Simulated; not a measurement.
**SiO2: density, localisation and related maps**

```yaml
crystal:
  lattice:
    - [0.00000, 3.86429, 0.00000]
    - [4.15515, 0.00000, 0.00000]
    - [0.00000, 0.00000, -2.66131]
  atoms:
    - { symbol: Si, position: [0.50000, 0.50000, 0.50000] }
    - { symbol: Si, position: [0.00000, 0.00000, 0.00000] }
    - { symbol: O, position: [0.65590, 0.73295, 0.00000] }
    - { symbol: O, position: [0.84410, 0.23295, 0.50000] }
    - { symbol: O, position: [0.34410, 0.26705, 0.00000] }
    - { symbol: O, position: [0.15590, 0.76705, 0.50000] }
```

Space group Pnnm; a point of a scan over the structure, not its minimum; a structure from a database of computed crystals, not necessarily the ambient phase; changed on purpose from its base cell (mode 4 frozen in at +0.226 Å, normal strain along y -0.0700); not relaxed (largest force 1.0 eV/Å); computed pressure about 22 GPa in this cell; PAW files of the earlier set (soft_1).

Computed with DFT LDA, scalar-relativistic, plane waves, PAW.

In a PAW calculation such maps are meaningful between the atoms, not at the nuclei.

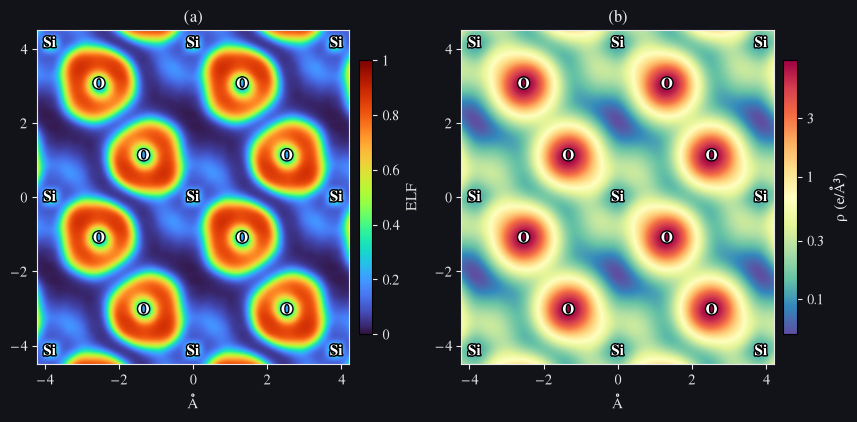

Figure 1. (a) electron localisation function; (b) valence electron density on the (001) plane of the conventional cell.

### What do the fields say about this system?

The section cuts through Si and O sites.
Si–O (1.73 Å): the density is about 1 e/Å³ at the midpoint; the ELF peaks at about 0.90 between the atoms.
Between the atoms the lowest density in this plane is 0.05 e/Å³.
The ELF also peaks beside O, away from the bonds: lone-pair regions.

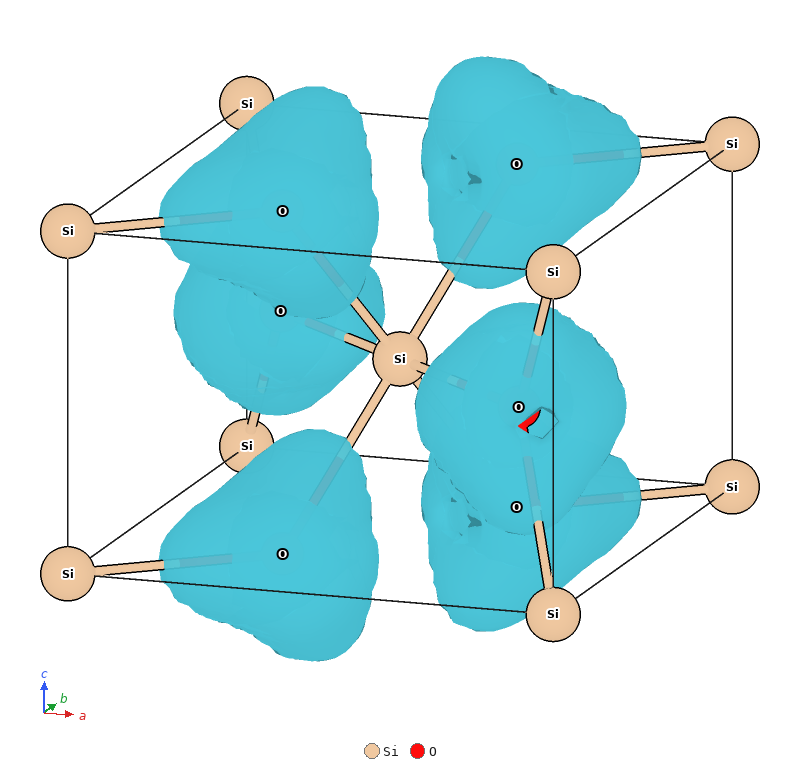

Figure 2. Isosurface of the electron localisation function at 0.75 (cyan), seen slightly off an axis. Core shells and regions of very low density are left out. Sticks mark near contacts.

### Identify the bonds, lone pairs and shells in this picture.

At this value the surface marks out four regions on O in which the atom's valence shell and bonds are merged, counted in one cell of 6 atoms. Any copies at cell faces, edges or corners count once.

### Metal or insulator at this level of theory?

It is gapped, with a Kohn–Sham gap of 6.4 eV on the k-point mesh (the band edges may lie off the mesh, which would make the gap smaller).

The LDA single point behind this (6 atoms in its input) took 7 s on 2 threads of Arm Neoverse N1, with a peak memory of 0.34 GiB. The command was `dft run input.yaml --threads 2 --pin off --max-ram 4096MiB --backend cpu --events-out ev --progress --plain --runs-dir out`. The host was shared with other jobs. The program was a development build.
